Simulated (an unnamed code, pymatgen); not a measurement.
# Which functional gets the lattice constants of Na₂Te right?

Na₂Te in the cubic space group Fm3̄m, with a = 7.300 Å, as measured (Inorganic Chemistry 31, 2127 (1992)). The cell and the atoms were relaxed at zero pressure with six functionals in the unnamed code.

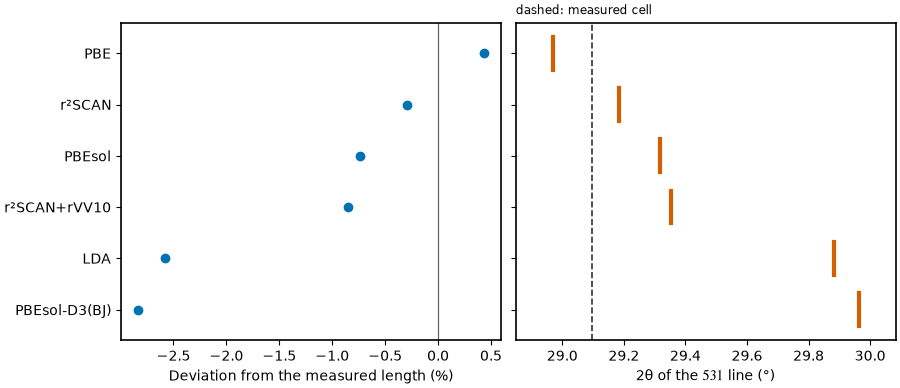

r²SCAN comes closest to the measured volume (−0.9 %); PBEsol-D3(BJ) gives the smallest cell (−8.3 %) and PBE the largest (+1.3 %). LDA, PBEsol and PBE follow in their usual order: LDA binds most strongly, PBE least. The dispersion correction in PBEsol-D3(BJ) makes the cell's volume 6.2 % smaller than with PBEsol alone. In a powder pattern that matters: with X-rays of 0.6199 Å the (531) line stands at 29.10° for the measured cell and between 28.97° and 29.96° for the computed ones, a smaller cell giving the larger angle. The computed cells leave out thermal expansion and zero-point motion, which usually make a real cell slightly larger; the temperature of the measurement isn't recorded.

| functional | a (Å) | volume (%) |
| --- | --- | --- |
| measured | 7.300 |  |
| PBEsol-D3(BJ) | 7.093 | −8.3 |
| LDA | 7.112 | −7.5 |
| r²SCAN+rVV10 | 7.238 | −2.5 |
| PBEsol | 7.246 | −2.2 |
| r²SCAN | 7.279 | −0.9 |
| PBE | 7.331 | +1.3 |

Run times and hardware (Na2Te), all on 4 threads of Arm Neoverse V1, shared host:

| program | run | level | atoms | k-mesh | cutoff | wall time |
| --- | --- | --- | --- | --- | --- | --- |
| pymatgen | X-ray powder pattern | – | – | – | – | 1.9 s |
| unnamed code | cell relaxation | PBEsol | 3 | 8×8×8 | 420 eV | 4 s |
| unnamed code | cell relaxation | PBE | 3 | 8×8×8 | 420 eV | 3.2 s |
| unnamed code | cell relaxation | LDA | 3 | 8×8×8 | 420 eV | 3.5 s |
| unnamed code | cell relaxation | r2SCAN | 3 | 8×8×8 | 500 eV | 7.8 s |
| unnamed code | cell relaxation | r2SCAN+rVV10 | 3 | 8×8×8 | 500 eV | 14 s |
| unnamed code | cell relaxation | PBEsol-D3(BJ) | 3 | 8×8×8 | 420 eV | 3.8 s |
